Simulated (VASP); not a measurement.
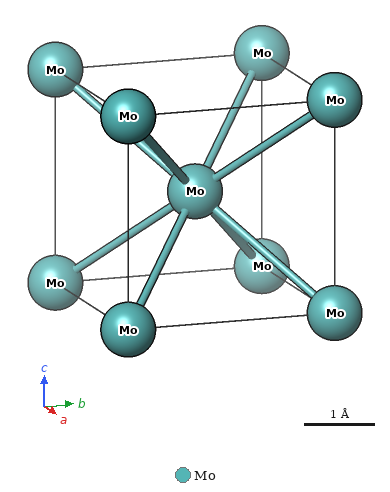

*The structure (ball-and-stick view of the cell 2 times as large as that of the calculation, set on its symmetry axes, seen slightly off an axis).*

## Run report: Mo, single-point calculation

Mo (Im-3m, 1 atom in the cell), computed with Kohn-Sham DFT of a periodic cell, PBE, VASP PAW PBE potentials, recommended, no spin polarisation (VASP 6.6.1).

The structure derives from a Materials Project entry. It belongs to a series of runs on one base structure; here: grid = ENCUT=550 k=18x18x18 ISMEAR=1 SIGMA=0.2 PREC=Accurate EDIFF=1e-07 LREAL=False ADDGRID=False LASPH=True.

OSZICAR:
```
N       E                     dE             d eps       ncg     rms          rms(c)
DAV:   1     0.969766755925E+02    0.96977E+02   -0.82554E+03  5102   0.115E+03
DAV:   2    -0.103473490706E+02   -0.10732E+03   -0.10314E+03  5885   0.319E+02
DAV:   3    -0.116023131363E+02   -0.12550E+01   -0.12505E+01  5610   0.343E+01
DAV:   4    -0.116052271604E+02   -0.29140E-02   -0.29140E-02  5765   0.201E+00
DAV:   5    -0.116052464490E+02   -0.19289E-04   -0.19288E-04  5660   0.145E-01    0.142E+01
DAV:   6    -0.110147759018E+02    0.59047E+00   -0.74164E-01  5210   0.105E+01    0.374E+00
DAV:   7    -0.109362629233E+02    0.78513E-01   -0.14164E-01  5635   0.439E+00    0.973E-01
DAV:   8    -0.109325350974E+02    0.37278E-02   -0.40855E-03  5255   0.817E-01    0.194E-01
DAV:   9    -0.109326071450E+02   -0.72048E-04   -0.10292E-04  5990   0.125E-01    0.804E-02
DAV:  10    -0.109326176779E+02   -0.10533E-04   -0.13007E-05  5240   0.424E-02    0.732E-03
DAV:  11    -0.109326178577E+02   -0.17978E-06   -0.15021E-07  5180   0.414E-03    0.148E-03
DAV:  12    -0.109326176463E+02    0.21139E-06   -0.11014E-08  2665   0.130E-03    0.829E-05
DAV:  13    -0.109326176547E+02   -0.83758E-08   -0.75796E-10  2600   0.332E-04
   1 F= -.10932618E+02 E0= -.10933165E+02  d E =0.164246E-02
```

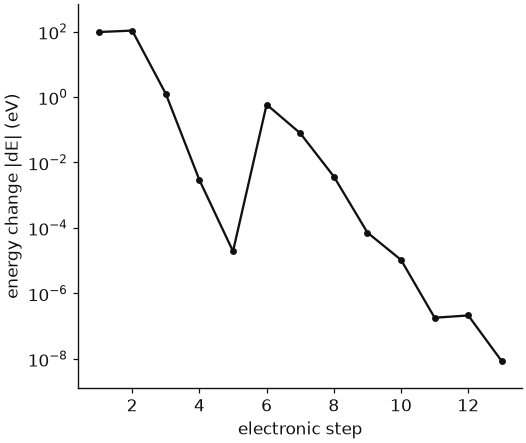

*Convergence of the self-consistent field: energy change |dE| against the electronic step.*

It takes 13 electronic steps. The density is held fixed in the first few steps, and dE rises again when its update begins.

Parts of OUTCAR:
```
EDIFF = 1E-7
   ENCUT = 550
   GGA = PE
   ISIF = 2
   ISMEAR = 1
   LASPH = T
   LREAL = F
   NELM = 100
   PREC = Accurate

 Found    195 irreducible k-points:

 Following reciprocal coordinates:
            Coordinates               Weight
  0.000000  0.000000  0.000000      1.000000
  0.055556  0.000000  0.000000     12.000000
  0.111111  0.000000  0.000000     12.000000
  0.166667  0.000000  0.000000     12.000000
  0.222222  0.000000  0.000000     12.000000
  0.277778  0.000000  0.000000     12.000000
   k-points           NKPTS =    195   k-points in BZ     NKDIM =    195   number of bands    NBANDS=     13
   number of dos      NEDOS =    301   number of ions     NIONS =      1
   total plane-waves  NPLWV =  13824
   dimension x,y,z NGX =    24 NGY =   24 NGZ =   24
   dimension x,y,z NGXF=    48 NGYF=   48 NGZF=   48
   ions per type =               1
   NGX,Y,Z   is equivalent  to a cutoff of  14.54, 14.54, 14.54 a.u.
   NGXF,Y,Z  is equivalent  to a cutoff of  29.09, 29.09, 29.09 a.u.
 SYSTEM =  unknown system
   PREC   = accura    normal or accurate (medium, high low for compatibility)
   ISTART =      0    job   : 0-new  1-cont  2-samecut
   ICHARG =      2    charge: 1-file 2-atom 10-const
   ISPIN  =      1    spin polarized calculation?
   LNONCOLLINEAR =      F non collinear calculations
   LSORBIT =      F    spin-orbit coupling
   LASPH  =      T    aspherical Exc in radial PAW
   ENCUT  =  550.0 eV  40.42 Ry    6.36 a.u.   5.25  5.25  5.25*2*pi/ulx,y,z
   NELM   =    100;   NELMIN=  2; NELMDL= -5     # of ELM steps
   EDIFF  = 0.1E-06   stopping-criterion for ELM
   LREAL  =      F    real-space projection
   EDIFFG = 0.1E-05   stopping-criterion for IOM
   NSW    =      0    number of steps for IOM
   IBRION =     -1    ionic relax: 0-MD 1-quasi-New 2-CG
   NFREE  =      0    steps in history (QN), initial steepest desc. (CG)
   ISIF   =      2    stress and relaxation
   ISYM   =      2    0-nonsym 1-usesym 2-fastsym
   POTIM  = 0.5000    time-step for ionic-motion
   TEBEG  =    0.0;   TEEND  =   0.0 temperature during run
   PSTRESS=    0.0 pullay stress
   NELECT =      14.0000    total number of electrons
   NUPDOWN=      -1.0000    fix difference up-down
   EMIN   =  10.00;   EMAX   =-10.00  energy-range for DOS
   EFERMI =   0.00;   METHOD = LEGACY
   ISMEAR =     1;   SIGMA  =   0.20  broadening in eV -4-tet -1-fermi 0-gaus
   EFERMI_NEDOS =   21; number of points for ismear=-14 and -15
   IALGO  =     38    algorithm
   IMIX   =      4    mixing-type and parameters
     AMIX     =   0.40;   BMIX     =  1.00
     AMIX_MAG =   1.60;   BMIX_MAG =  1.00
  volume/ion in A,a.u.               =      15.89       107.24
  Fermi-wavevector in a.u.,A,eV,Ry     =   1.569380  2.965698 33.510508  2.462953
  Thomas-Fermi vector in A             =   2.671271
   LORBIT       =      0    0 simple, 1 ext, 2 COOP (PROOUT), +10 PAW based schemes
   GGA     = PE    functional components
   LHFCALC =     F    Hartree Fock is set to
   AEXX    =    0.0000 exact exchange contribution
   IVDW    =     0    specifies the selected vdW correction
   LEPSILON=     F    determine dielectric tensor
   LRPA    =     F    only Hartree local field effects (RPA)
 non-spin polarized calculation
 Methfessel and Paxton  Order N= 1 SIGMA  =   0.20
  energy-cutoff  :      550.00
  volume of cell :       15.89
 maximum number of plane-waves:       478
 NGX is ok and might be reduce to    24
   NGX = 11   NGY = 11   NGZ = 11

 number of electron      14.0000002 magnetization

 Free energy of the ion-electron system (eV)
  ---------------------------------------------------
  ext. energy  EPLUGINS =         0.00000000
  ---------------------------------------------------
  free energy    TOTEN  =       -10.93261765 eV

  energy without entropy =      -10.93426011  energy(sigma->0) =      -10.93316514

 E-fermi :  12.3561     XC(G=0): -13.2978     alpha+bet :-19.6609

 val. band max:       12.3506283611   @ k =  -0.3889   0.4444   0.2778
 cond. band min:      12.4048975590   @ k =  -0.3333   0.3889   0.2778
 fundamental gap:      0.0542691979
 Fermi energy:        12.3561446836

 k-point     1 :       0.0000    0.0000    0.0000
  band No.  band energies     occupation
      1     -48.9512      2.00000
      2     -22.2546      2.00000
      3     -22.2546      2.00000
      4     -22.2546      2.00000
      5       5.1491      2.00000
      6      10.9961      2.00000
      7      10.9961      2.00000
      8      10.9961      2.00000
      9      13.9611     -0.00000
     10      13.9611     -0.00000
     11      27.1362      0.00000
     12      27.1362      0.00000
     13      27.1362      0.00000

 k-point     2 :       0.0556    0.0000    0.0000
  band No.  band energies     occupation
      1     -48.9439      2.00000
      2     -22.2975      2.00000
      3     -22.2679      2.00000
      4     -22.2549      2.00000
      5       5.2838      2.00000
      6      10.9205      2.00000
      7      10.9842      2.00000
      8      11.1215      2.00000
      9      13.8489     -0.00000
     10      13.9630     -0.00000
     11      27.2368      0.00000
     12      27.3626      0.00000
     13      27.3977      0.00000

 k-point     3 :       0.1111    0.0000    0.0000
  band No.  band energies     occupation
      1     -48.9228      2.00000
      2     -22.4198      2.00000
      3     -22.3059      2.00000
      4     -22.2558      2.00000
      5       5.6688      2.00000
      6      10.7104      2.00000
      7      10.9312      2.00000
      8      11.4927      2.00000
      9      13.6007     -0.00000
     10      13.9739     -0.00000
     11      27.4752      0.00000
     12      28.0225      0.00000
     13      28.0442      0.00000

 k-point     4 :       0.1667    0.0000    0.0000
  band No.  band energies     occupation
      1     -48.8903      2.00000
      2     -22.6040      2.00000
      3     -22.3637      2.00000
      4     -22.2571      2.00000
      5       6.2389      2.00000
      6      10.4077      2.00000
      7      10.8190      2.00000
      8      12.0937      2.06884
      9      13.4048     -0.00000
     10      14.0058     -0.00000
     11      27.6344      0.00000
     12      28.6652      0.00000
     13      29.0659      0.00000

 k-point     5 :       0.2222    0.0000    0.0000
  band No.  band energies     occupation
      1     -48.8502      2.00000
      2     -22.8253      2.00000
      3     -22.4337      2.00000
      4     -22.2588      2.00000
      5       6.8538      2.00000
      6      10.0633      2.00000
      7      10.7390      2.00000
      8      12.8962     -0.00090
      9      13.3859     -0.00000
     10      14.0708     -0.00000
     11      27.3863      0.00000
     12      28.6624      0.00000
     13      30.4258      0.00000

 k-point     6 :       0.2778    0.0000    0.0000
  band No.  band energies     occupation
      1     -48.8072      2.00000
      2     -23.0555      2.00000
      3     -22.5074      2.00000
      4     -22.2606      2.00000
      5       7.2812      2.00000
      6       9.7240      2.00000
      7      10.9487      2.00000
      8      13.5302     -0.00000
      9      13.8542     -0.00000
     10      14.1740     -0.00000
     11      26.6684      0.00000
     12      27.8106      0.00000
     13      32.0261      0.00000

 [... further k-points ...]

------------------------ aborting loop because EDIFF is reached ----------------------------------------

  FORCE on cell =-STRESS in cart. coord.  units (eV):
  Direction    XX          YY          ZZ          XY          YZ          ZX
  --------------------------------------------------------------------------------------
  -------------------------------------------------------------------------------------
  Total       -0.1296647     -0.1296647     -0.1296647      0.0000000      0.0000000     -0.0000000
  in kB      -13.0726564    -13.0726564    -13.0726564      0.0000000      0.0000000     -0.0000000
  external PRESSURE =     -13.0726564 kB  Pullay stress =       0.0000000 kB

 VOLUME and BASIS-vectors are now :
 -----------------------------------------------------------------------------
  energy-cutoff  :      550.00
  volume of cell :       15.89
      direct lattice vectors                 reciprocal lattice vectors
    -1.583808972  1.583808972  1.583808972     0.000000000  0.315694638  0.315694638
     1.583808972 -1.583808972  1.583808972     0.315694638  0.000000000  0.315694638
     1.583808972  1.583808972 -1.583808972     0.315694638  0.315694638  0.000000000

 POSITION                                       TOTAL-FORCE (eV/Angst)
 -----------------------------------------------------------------------------------
      0.00000      0.00000      0.00000         0.000000     -0.000000      0.000000
 -----------------------------------------------------------------------------------
    total drift:                                0.000000      0.000000      0.000000

  FREE ENERGIE OF THE ION-ELECTRON SYSTEM (eV)
  ---------------------------------------------------
  free  energy   TOTEN  =       -10.9326176547 eV

  energy  without entropy=      -10.9342601107  energy(sigma->0) =      -10.93316514
```

CONTCAR:
```
Mo
   1.00000000000000
    -1.5838089718999999    1.5838089718999999    1.5838089718999999
     1.5838089718999999   -1.5838089718999999    1.5838089718999999
     1.5838089718999999    1.5838089718999999   -1.5838089718999999
  Mo
     1
Direct
     0.0000000000000000    0.0000000000000000    0.0000000000000000

  0.00000000E+00  0.00000000E+00  0.00000000E+00
```

The run was set up as follows.

INCAR:
```
ADDGRID = F
ALGO = Normal
EDIFF = 1E-7
ENCUT = 550
GGA = PE
ISIF = 2
ISMEAR = 1
LASPH = T
LCHARG = F
LREAL = F
LWAVE = F
NBANDS = 13
NELM = 100
PREC = Accurate
SIGMA = 0.2
```

KPOINTS:
```
k-points
0
Gamma
  18 18 18
```

POSCAR:
```
Mo
1.0
   -1.5838089719      1.5838089719      1.5838089719
    1.5838089719     -1.5838089719      1.5838089719
    1.5838089719      1.5838089719     -1.5838089719
Mo
1
Direct
    0.0000000000      0.0000000000      0.0000000000
```

Run as:
```bash
cat potpaw_PBE.64/Mo_sv/POTCAR > POTCAR
mpirun -np 1 vasp_std > vasp.out
```

Key numbers:

| quantity | value |
| --- | --- |
| outcome | converged |
| space group (tolerance 0.01 Å) | Im-3m (229) |
| electrons treated | 14 |
| free energy | −10.9326 eV |
| Fermi energy | 12.356 eV |
| gap on the k-point mesh | none (metallic) |
| pressure | −1.31 GPa |
| largest force (length of the vector) | under 0.001 eV/Å |
| hardware | 1 thread of Intel Xeon (Granite Rapids), 192 GiB of memory available, shared host |
| wall time | 16 s |
| peak memory | 0.16 GiB |

Remarks:

Settings chosen away from the usual ones: grid = ENCUT=550 k=18x18x18 ISMEAR=1 SIGMA=0.2 PREC=Accurate EDIFF=1e-07 LREAL=False ADDGRID=False LASPH=True. The settings depart from the standard set-up of this series, which can bear on the numbers.
